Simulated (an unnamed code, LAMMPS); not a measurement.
**What do other settings change for glassy 43SiO2-29B2O3-14K2O-14Al2O3 (mol %) (81 atoms)?**

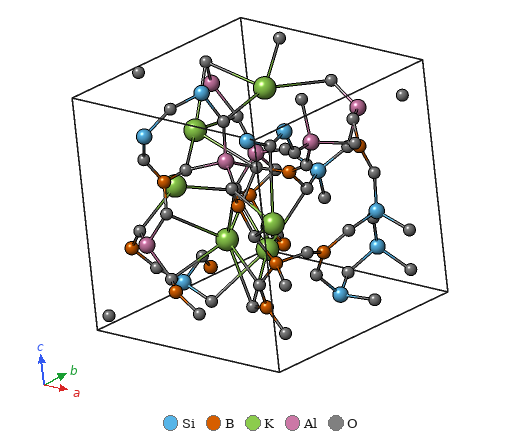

The cell (silicon blue, boron orange, potassium green, aluminium pink, oxygen grey). Bonds to atoms that aren't drawn are left out. Some periodic images of atoms are drawn too.

Density of this cell: 2.40 g/cm³. The cell holds 81 atoms: 9 Si, 12 B, 6 K, 6 Al and 48 O. Its edges and angles: a = 10.228 Å, b = 10.228 Å, c = 10.228 Å, α = 90.0°, β = 90.0°, γ = 90.0°. 81 atoms (9 Si, 12 B, 6 K, 6 Al, 48 O) placed at random at 2.31 g/cm³, melted at 3000 K for 20 ps at fixed volume with the Buckingham and Coulomb pair potential of Guillot and Sator (Geochim. Cosmochim. Acta 71, 1249 (2007)) with the boron terms of Wang et al. (J. Non-Cryst. Solids 498, 294 (2018)). Quenched from 3000 K to 300 K at 10 K/ps and fixed volume, held 10 ps at zero pressure.

Geometry: as built.

Reference run: Kohn-Sham DFT, PBE, PAW (set soft_2), plane waves (unnamed code), cutoff 420 eV, Γ point, gaussian smearing of 0.025 eV.

| Quantity | Value |
| --- | --- |
| r.m.s. force component | 1.036 eV/Å |
| pressure | -1.103 GPa |
| gap (highest filled to lowest empty level) | 2.8 eV |
| SCF cycles | 9 |
| time | 3 min on 4 threads of Arm Neoverse V2, shared host |

Q: Estimate how much each variant changes the results, and its time and memory.
- own harder PAW set (930 eV)
- support functions low
- k-mesh 2×2×2
- cutoff 600 eV
- basis.ecutwfc = "600 eV" and hamiltonian.dispersion = "d3bjatm"

Differences are against the plane-wave reference (Kohn-Sham DFT, PBE, PAW (set soft_2), plane waves), whose r.m.s. force component is 1.04 eV/Å. Energies are set beside the reference only for runs with its functional, potentials and electron count. The program adds a Pulay correction for the finite basis to its stress, so pressure follows the cutoff otherwise than in a code without one. Times are for 4 threads of Arm Neoverse V2, shared host. The reference's time includes Bader charges, ELF and grids, which some other runs skip.

```csv
run,"Δ force, r.m.s. (meV/Å)",share of r.m.s. force (%),Δ energy (meV/atom),Δ pressure (GPa),Δ gap (eV),cycles,time,host memory (GiB)
reference,-,-,-,-,-,9,3 min,1.3
own harder PAW set (930 eV),5.72,0.552,-,-0.0064,0.0037,12,45 s,4.0
support functions low,1.03,0.0996,-4.90,0.015,-1.0e-4,12,1.9 min,2.6
k-mesh 2×2×2,5.66,0.546,-1.22,0.0043,0.0056,9,1.7 min,6.3
cutoff 600 eV,0.838,0.0809,-3.85,0.0153,6.0e-4,9,20 s,2.0
basis.ecutwfc = "600 eV" and hamiltonian.dispersion = "d3bjatm",9.73,0.939,-,-1.44,6.0e-4,9,20 s,2.0
```

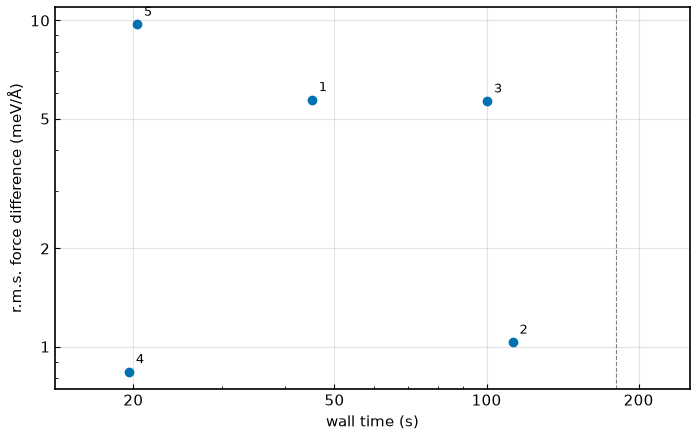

Force difference from the reference against wall time; the dashed line marks the reference's time. Points: 1 own harder PAW set (930 eV); 2 support functions low; 3 k-mesh 2×2×2; 4 cutoff 600 eV; 5 basis.ecutwfc = "600 eV" and hamiltonian.dispersion = "d3bjatm".

The change to own harder PAW set (930 eV) moves the forces by 5.7 meV/Å r.m.s. (0.55 %). Left aside, for changing more than the model or being in doubt: basis.ecutwfc = "600 eV" and hamiltonian.dispersion = "d3bjatm" (9.7 meV/Å). Among numerical settings the force difference runs from 0.84 meV/Å (cutoff 600 eV) to 5.7 meV/Å (k-mesh 2×2×2). Differences between support functions and plane waves include what basis error the plane-wave run still has. 

[Logs are printed without paths, hosts, clocks, repeated set-up lines and the standing remarks that a program may print on its own settings, such as how far it seeks lower states.]

[Hosts, paths, dates, database ids (printed as entryN), source tags and the programs' standing remarks are cut or masked in the printed files.]
